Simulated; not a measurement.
# Rb_Al in AlN (P6_3mc), charge +1, part 2 of 2

Aim: the structure, spin and electronic states of Rb_Al in AlN (P6_3mc) with charge +1. The model is a cell of 72 host atoms with 1 Al taken out and 1 Rb put in.

Plane-wave PAW DFT, r2SCAN; relaxation and single points of a defect supercell at fixed charge in a uniform background.

So far: The starting structure; Relaxation, r2SCAN.

**2. Relaxation, r2SCAN (continued)**

Level of this step: plane-wave PAW DFT, r2SCAN; relaxation of all atoms of a defect supercell at fixed charge in a uniform background; PAW set soft_1.

Relaxation path:

```csv
step,energy less that of the first step (eV),largest force component (eV/Å)
1,0.0000,8.3349
2,-6.0509,4.5369
3,-8.8777,1.4485
4,-9.3795,0.2782
5,-9.4062,0.3390
6,-9.4153,0.1281
7,-9.0537,1.6026
8,-9.4226,0.0900
9,-9.4170,0.2791
10,-9.4274,0.0348
11,-9.4278,0.0510
12,-9.4285,0.0356
13,-9.4286,0.0115
14,-9.4286,0.0115
```

Relaxation steps 7, 9 were tried and not accepted.

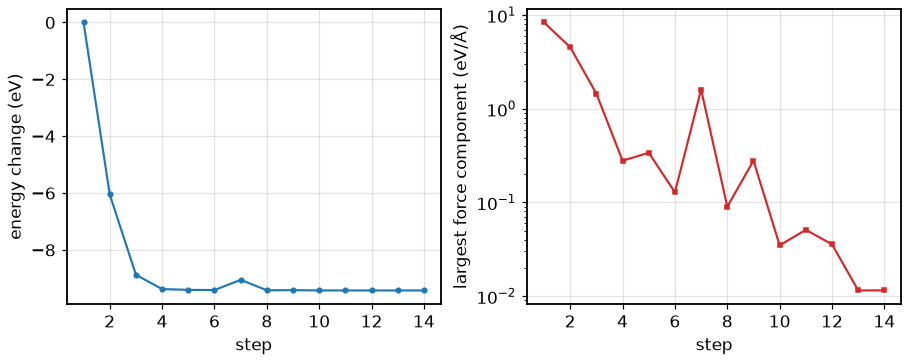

Energy and largest force along the relaxation.

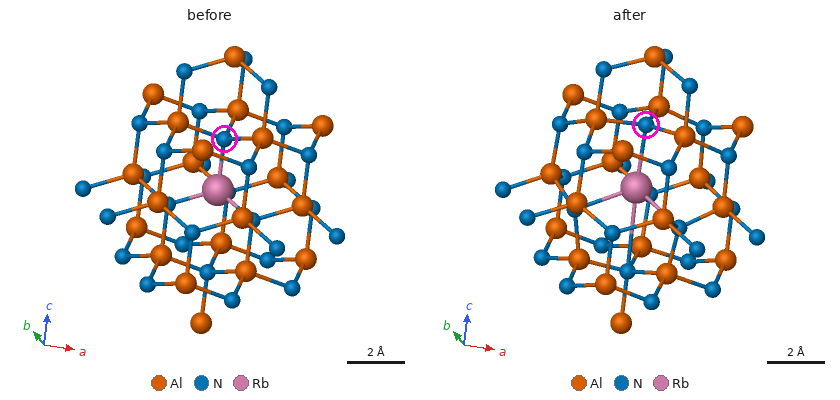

Before and after: the atoms that start within 5 Å of the centre. N40, which moves most, is ringed if it is among them.

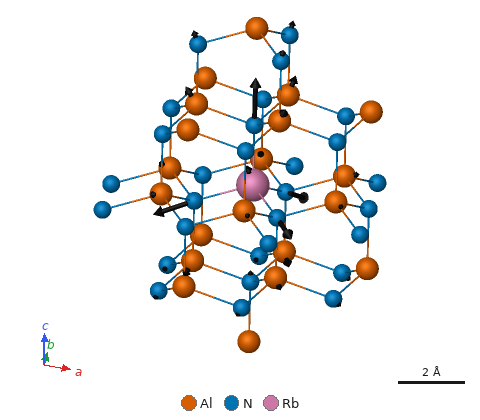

Displacements in the relaxation from the typed sites near the centre, exaggerated, the mean shift taken out; the longest in the cell stands for 0.56 Å.

The atoms that moved most (Å, from the sites as typed, ahead of the random displacement, the mean shift of all atoms taken out):

```csv
atom,dx,dy,dz,length
N40,0.005,-0.004,0.557,0.557
N11,-0.391,-0.223,-0.179,0.484
N43,-0.002,0.449,-0.179,0.484
N35,0.316,-0.183,-0.148,0.394
Al45,0.005,0.084,0.132,0.156
Al13,-0.070,-0.047,0.131,0.155
Al37,0.081,-0.047,0.106,0.142
Al41,0.000,0.060,-0.124,0.138
```

The largest force component ends at 0.0115 eV/Å, within the tolerance of 0.02 eV/Å. The energy fell by 9.43 eV, counted from the randomly displaced start.

Neighbours of Rb34 at the end:

```csv
atom,distance (Å)
N43,2.363
N11,2.364
N40,2.373
N35,2.385
N36,3.107
Al42,3.116
Al10,3.116
Al13,3.131
Al45,3.132
Al66,3.181
Al2,3.182
Al37,3.189
```

**3. Single point**

Defect states can disperse in a cell of this size, so the energy is taken again at a 2×2×2 shifted mesh, on the relaxed structure. This run also reports how far each state near the gap is spread, and the spin density at the nuclei.

The sampling is now a 2×2×2 shifted mesh.

Contents of qp1_M3.point/input.yaml:

```yaml
crystal:
  checkpoint: "../qp1_M3.relax.run"
  host: checkpoint
total_charge: 1
basis:
  ecutwfc: 500
  xc_grid: 2
hamiltonian:
  xc: r2scan
  pseudopotentials: { kind: paw, paw: { folder: soft_1 } }
kpoints:
  mp_grid: { grid: [2, 2, 2], shift: [0.5, 0.5, 0.5] }
magnetization:
  spin_polarized: true
  initial_magnetization: 3
  spin_locking: { lock_magnetization: hard }
scf:
  occupations: { method: fermi_dirac, width: 0.01 }
  max_iter: 60
output:
  forces: true
  eigenvalues: true
  charged_corrections:
    epsilon: [4.49, 4.49, 4.72]
    static_epsilon: [8.15, 8.15, 9.65]
    defect_position: [0.444444, 0.555556, 0.499602]
  eigenstates: { localisation: true }
  populations: true
  efg: {}
  band_densities: [{ bands: [v1, v1] }, { bands: [c1, c1] }]
  write_density: true
  write_potential: true
  volumetric_format: npy
  elf: true
checkpoint:
  read: "../qp1_M3.relax.run"
  write: "../qp1_M3.point.run"
  compress: false
  write_wavefunctions: false
  write_every: 100000
```

Run with:

```console
> dft run input.yaml --threads 4 --pin off --max-ram 15073MiB --backend cpu --events-out ev --progress --plain --runs-dir out
```

Numbers of over 12 decimals in the logs are rounded to 6 here.

What it wrote:

```text
[...]
crystal.checkpoint: the structure is that of <dir>, a `relax` run, at its step 14: its result, under r2scan at a charge of 1 e; 72 atoms read, 0 with a starting moment; crystal.structure_sha256 for this input is
Rb: output.efg is read without spin–orbit coupling, which moves field gradients at and beside such atoms by some per cent and up to a factor of two; PAW files take it under magnetization.noncollinear and magnetization.spin_orbit
[...]
Crystal: 72 atoms, lattice volume = 748.907 Å³
Basis set: ecut = 500 eV, 18913 PW (Γ), exchange–correlation on 144×144×150 points (8 copies of the dense FFT grid, shifted against one another)
Bands: 220, of which v1, the nominal top of the filled ones, is band 147 counted from 1 (146 counted from 0)
Symmetry: 1 space group operations
[...]
k-points: 4 of 8 (time reversal used)
[...]
Stability of the state it starts from, as read at its close in the collinear treatment: not read, because the mixer in use, unlike msr1, does not test its closes by its own steps (another_mixer); its run was given moments
Starting moments: Σ|m| = 3 μB on 72 of 72 sites; this step starts from the density that it was given
[...]
SCF iter  11: F=-36160.243641 eV  HF=-36160.243641 eV  |F-HF|=3.37e-8  |Δ(HF+E_count)|=   3.21e-8  Δρ=2.34e-6 (↑1.91e-6 ↓2.34e-6)  dr2=7.49e-8  dr2_τ=9.07e-10  dr2_m=2.94e-9  M=3.000 μB ∫|m|=3.340 μB  ethr=3.41e-11  ⟨swp⟩=16.9  Hψ=12952  notcnv=0
SCF 1 converged in 11 iterations: F = -36160.243641 eV  dr2 = 7.49e-8
[...]
this state was not tested for a lower state beside it, because the mixer in use, unlike msr1, does not test its closes by its own steps (another_mixer; see scf.mixing.algorithm and scf.lower_state_search)
SCF converged after 11 iterations
Magnetization: 3.0000 μB (148.0000 up, 145.0000 down)
Absolute magnetization: 3.3445 μB (∫|ρ↑−ρ↓|, with the PAW one-centre terms)
[...]
Per-site moments (μB) at R_I (Å): [(0.00013667, 0.773303), (-0.000654295, 0.763362), (0.00335149, 0.771841), [... 69 left out ...]
Free energy (F): -36160.243641 eV
[...]
Internal energy: -36160.243641 eV  (E = F + TS)
E sigma→0 (E₀):  -36160.243641 eV
Fermi energy:    8.153593 (↑ 10.024303, ↓ 8.153593) eV
[...]
--- Forces (eV/Å), atoms counted from 1 ---
  atom   1  Al    -0.01547066    -0.02330222    -0.02687752
  atom   2  Al    -0.07672224     0.10164303    -0.05813964
  [... 8 atoms left out ...]
  atom  11  N      0.05355662    -0.03610211     0.04539541
  [... 14 atoms left out ...]
  atom  26  Al    -0.08487946    -0.13313755     0.04922751
  [... 6 atoms left out ...]
  atom  33  Al    -0.02800862     0.01627460    -0.20518927
  atom  34  Rb    -0.07860790     0.04356037    -0.05375968
  atom  35  N      0.11973680    -0.06516806     0.04113750
  atom  36  N     -0.00728696     0.00577253     0.01873496
  [... 3 atoms left out ...]
  atom  40  N      0.00475098     0.00447292     0.04052191
  [... 2 atoms left out ...]
  atom  43  N      0.05660829    -0.02304586     0.03789278
  [... 14 atoms left out ...]
  atom  58  Al     0.07455729     0.13617523     0.05190447
  [... 14 atoms left out ...]
  max |Σ_I F_I| component: 3.22e-2 eV/Å
--- PAW observables at the nuclei: V_zz in 10²¹ V/m², potentials from the cell's mean, atoms counted from 1 ---
  [... 2 lines on atoms farther from the defect left out ...]
  atom   2  Al V_zz =    -1.462120   η = 0.3164   by run symmetry: allowed
            electrostatic potential = -1231.308404 V   contact ρ = 10108.377082 e/Å³   contact ρ_s (e/Å³): all electrons -0.122647, valence -0.119448
  [... 16 lines on atoms farther from the defect left out ...]
  atom  11  N  V_zz =    +7.330811   η = 0.0373   by run symmetry: allowed
[...]
atom  26  Al V_zz =    -1.588027   η = 0.7095   by run symmetry: allowed
[...]
atom  33  Al V_zz =    +0.810653   η = 0.3775   by run symmetry: allowed
[...]
atom  34  Rb V_zz =    +2.679741   η = 0.7004   by run symmetry: allowed
[...]
atom  35  N  V_zz =    +1.710033   η = 0.1391   by run symmetry: allowed
[...]
atom  36  N  V_zz =    +0.200344   η = 0.9276   by run symmetry: allowed
[...]
atom  40  N  V_zz =    +8.138634   η = 0.0119   by run symmetry: allowed
[...]
atom  43  N  V_zz =    +7.312992   η = 0.0377   by run symmetry: allowed
[...]
atom  58  Al V_zz =    -1.588632   η = 0.7092   by run symmetry: allowed
[...]
F Makov-Payne    = n/a  (the rows are of the electrons' constant alone; dft place-levels tells what screens the charge)
[...]
--- Band table (eV; the first three rows and the last of 8) ---
[...]
[... further k-points left out ...]
--- Löwdin populations: 72 sites ---
  site symbol       q [e]    m [muB]
     0     Al      1.8490    -0.0003
     1     Al      1.8844    -0.0182
  [... 8 atoms left out ...]
    10      N      5.8675     0.7143
  [... 14 atoms left out ...]
    25     Al      1.8837    -0.0107
  [... 6 atoms left out ...]
    32     Al      1.8727    -0.0067
    33     Rb      7.8532     0.1108
    34      N      6.0512     0.3188
    35      N      6.0469     0.0236
  [... 3 atoms left out ...]
    39      N      5.8352     0.7531
  [... 2 atoms left out ...]
    42      N      5.8683     0.7129
  [... 14 atoms left out ...]
    57     Al      1.8837    -0.0106
  [... 14 atoms left out ...]
  spilling = 0.008411 (of n_electrons = 293.000000)
--- Band densities, each state counted as filled ---
  window                                       electrons  max residual (eV)  cut levels
  bands: [v1, v1]                    1.000000 + 1.000000             1.7e-4           0
  bands: [c1, c1]                    1.000000 + 1.000000             3.3e-4           0
```

Wall time 3.7 min (4 threads of Arm Neoverse V1, shared host); peak memory 4.6 GiB.

Under r2SCAN at a 2×2×2 shifted mesh the largest force component on this structure is 0.21 eV/Å, so it isn't at rest in these settings.

States next to the filling edge at the first k-point, on the run's own zero (eigenstates.tsv). The participation number counts the atoms that a state is spread over, of 72; bands count from 0.

```csv
spin,band,energy (eV),occupation,participation,largest share on,share
down,139,6.661,1.00,38.4,N60,0.05
down,140,6.726,1.00,38.4,N44,0.05
down,141,6.782,1.00,34.5,N35,0.08
down,142,6.829,1.00,34.8,N35,0.07
down,143,6.856,1.00,42.1,N12,0.05
down,144,7.949,1.00,4.2,N35,0.46
down,145,8.394,0.00,5.0,N40,0.42
down,146,8.722,0.00,7.1,N43,0.23
down,147,8.859,0.00,6.5,N11,0.26
down,148,13.038,0.00,58.5,Al18,0.03
down,149,13.090,0.00,51.9,Al53,0.04
up,142,6.684,1.00,37.4,N12,0.06
up,143,6.712,1.00,29.4,N43,0.10
up,144,6.752,1.00,37.3,N28,0.07
up,145,6.819,1.00,30.3,N11,0.11
up,146,6.944,1.00,18.8,N43,0.13
up,147,7.451,1.00,3.5,N35,0.52
up,148,13.014,0.00,58.8,Al18,0.03
up,149,13.042,0.00,54.8,Al53,0.04
up,150,13.185,0.00,54.4,Al45,0.05
up,151,13.243,0.00,57.0,Al13,0.04
up,152,13.393,0.00,62.2,Al37,0.03
```

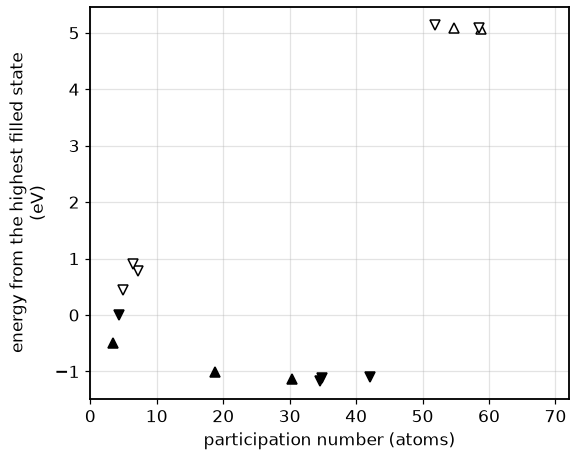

States next to the filling edge at the first k-point: energy against spread. Filled marks are occupied, open marks empty; triangles up and down are the spins.

Under r2SCAN at the first k-point of a 2×2×2 shifted mesh, the highest filled state is spin down, spread over 4 of 72 atoms, and the lowest empty one, 0.45 eV above it, is spin down, spread over 5 of 72 atoms.

Löwdin populations of the atoms near the centre, and their excess over far atoms of the same element, which can also hold differences between inequivalent host sites (the log counts sites from 0):

```csv
atom,distance from the centre (Å),electrons,excess
Rb34,0.11,7.853,-
N35,2.29,6.051,-0.010
N11,2.37,5.867,-0.193
N43,2.38,5.868,-0.193
N40,2.45,5.835,-0.226
N36,3.03,6.047,-0.014
Al26,3.14,1.884,0.033
Al58,3.15,1.884,0.033
```

The largest moments in the atoms' spheres: N40 0.53, N11 0.49, N43 0.49, N35 0.21, Rb34 0.14, N51 0.08 μB.

Isotropic hyperfine couplings from the contact spin densities (Fermi contact term with core polarisation, no dipolar part), the largest:

```csv
atom,isotope,distance from the centre (Å),contact spin density (e/Å³),A (MHz)
Rb34,85Rb,0.11,3.39,72.4
N40,14N,2.45,0.724,11.6
N11,14N,2.37,0.676,10.8
N43,14N,2.38,0.674,10.8
Al10,27Al,3.18,-0.149,-8.6
Al42,27Al,3.18,-0.149,-8.6
Al37,27Al,3.20,-0.141,-8.1
Al13,27Al,3.21,-0.134,-7.7
Al45,27Al,3.22,-0.134,-7.7
Al2,27Al,3.17,-0.123,-7.1
```

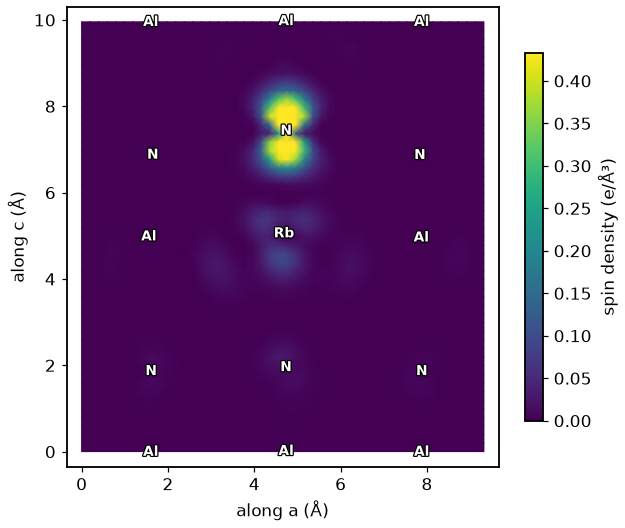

Spin density in the ac plane at fractional y = 0.556, through the centre, with atoms of Al and N and Rb within 0.45 Å of it.

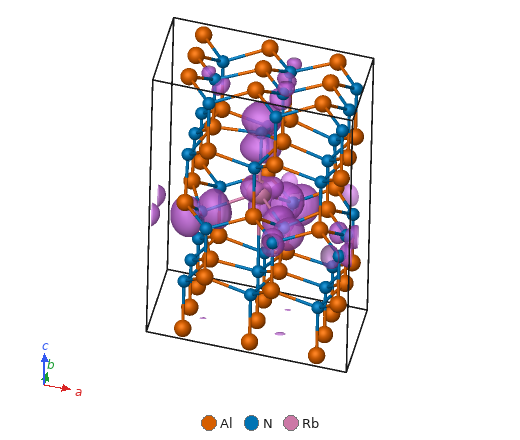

Surface of spin density = 0.041 e/Å³, which holds about 70 % of the integral of its size.

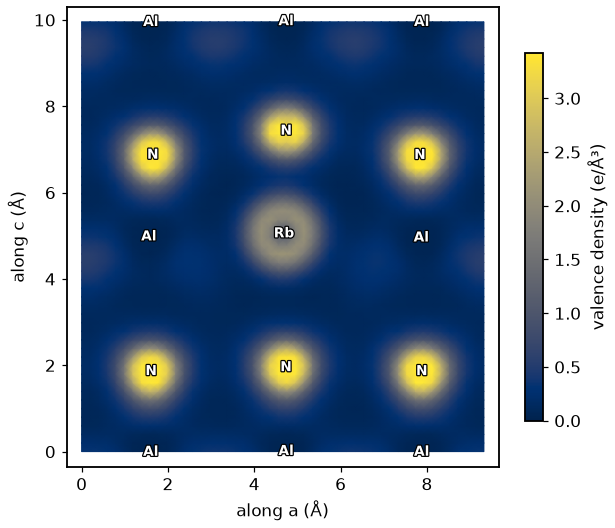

Valence density in the ac plane at fractional y = 0.556, through the centre, with atoms of Al and N and Rb within 0.45 Å of it. It is the smooth field of the valence electrons, not physical close to the nuclei.

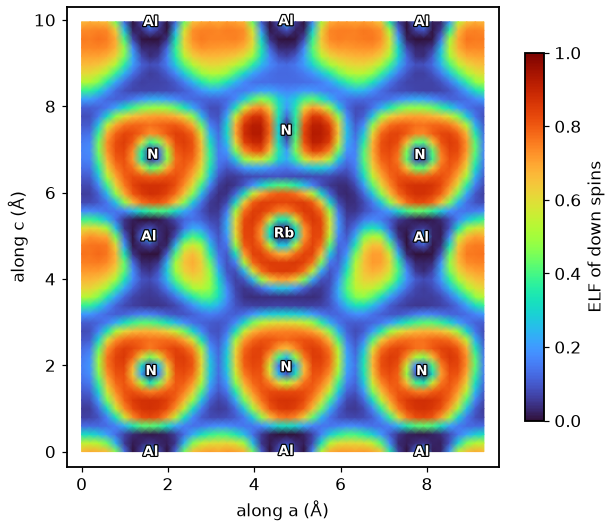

ELF of down spins in the ac plane at fractional y = 0.556, through the centre, with atoms of Al and N and Rb within 0.45 Å of it. It is the smooth field of the valence electrons, not physical close to the nuclei.

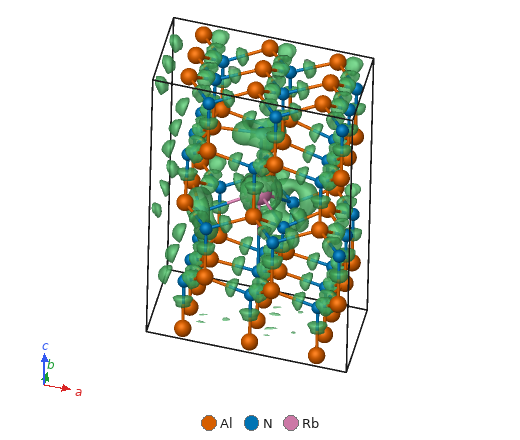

Surface of ELF of down spins = 0.85.

From the caveats of place-levels on the r2SCAN run of this state at a 2×2×2 shifted mesh, each cut to its opening words:

- charge +1 (3 μB): it parts from the run at its places by a charge that spreads by about 1.9 Å along one vector (1.7 Å or more is wide), by its potential at epsilon [4.49, 4.49, [...]
- charge +1 (3 μB): its alignment with the host at atomic sites is doubtful: the mean over the far sites moves by -0.0636 eV from their farther parts to their nearer, more than [...]
- charge +1 (3 μB): the far atoms show a dipole or second moment of the defect's charge, for which the correction takes or leaves out 0.061 eV: further moments aren't read, and [...]
- charge +1 (3 μB): its displacements don't fall off away from the defect: farther atoms stand 0.029 Å off the host's places
- charge +1 (3 μB): flagged: stability check not made

**4. What came out**

```
charge                                                                 : +1
total moment                                                           : 3.00 μB, locked in the input
energy gained in the first finished relaxation of this state as set up : 9.43 eV, from the randomly displaced start
largest displacement from the ideal sites                              : 0.56 Å
neighbours of Rb34                                                     : N 2.36, N 2.36, N 2.37, N 2.39, N 3.11, Al 3.12, Al 3.12, Al 3.13, Al 3.13 Å
correction by place-levels, image charge and alignment (r2SCAN)        : 0.42 eV
move of Rb34 off its site                                              : 0.12 Å
highest filled state at the first k-point                              : spin down, spread over 4 of 72 atoms
lowest empty state at the first k-point                                : 0.45 eV above it, spin down, spread over 5 of 72 atoms
largest moment in an atom's sphere                                     : 0.53 μB on N40; 2 others come within a tenth of that
```

**Reading.** At charge +1 the cell relaxes by 9.43 eV from its start (a figure that depends in part on that start) in its first finished relaxation; after the last one (r2SCAN) atoms stand up to 0.56 Å from the ideal sites; at the first k-point the highest filled state is spread over 4 of 72 atoms and the lowest empty one lies 0.45 eV above it. place-levels (r2SCAN) holds charge +1 at 3 μB (lowest) and 1 μB (0.01 eV over the lowest), and puts (+1/0) at 0.72 eV above the valence top, with a gap of 4.88 eV. The energy fell by 9.429 eV from the randomly displaced start; against the sites as typed, N40 ends farthest off, by 0.56 Å, once the mean shift is taken out. Against a neutral run at the same places, place-levels reads the difference in charge as wide (1.88 Å where it is widest against the cell, wide from 1.72 Å); the carrier so read can be that of either run. Keep in mind: r2SCAN makes the gap too small and tends to spread out bound carriers; force components of up to 0.21 eV/Å remain in a run at the final settings.

[Logs are printed without paths, hosts, clocks, repeated set-up lines and the standing remarks that a program may print on its own settings, such as how far it seeks lower states.]

[Hosts, paths, dates, database ids (printed as entryN), source tags and the programs' standing remarks are cut or masked in the printed files.]

[A defect's name tells the site on which it was built; relaxed atoms can leave that site.]

[For some hosts the program warned that the k-mesh of the response run may be too coarse for force constants and the static dielectric constant; such warnings are not shown here.]
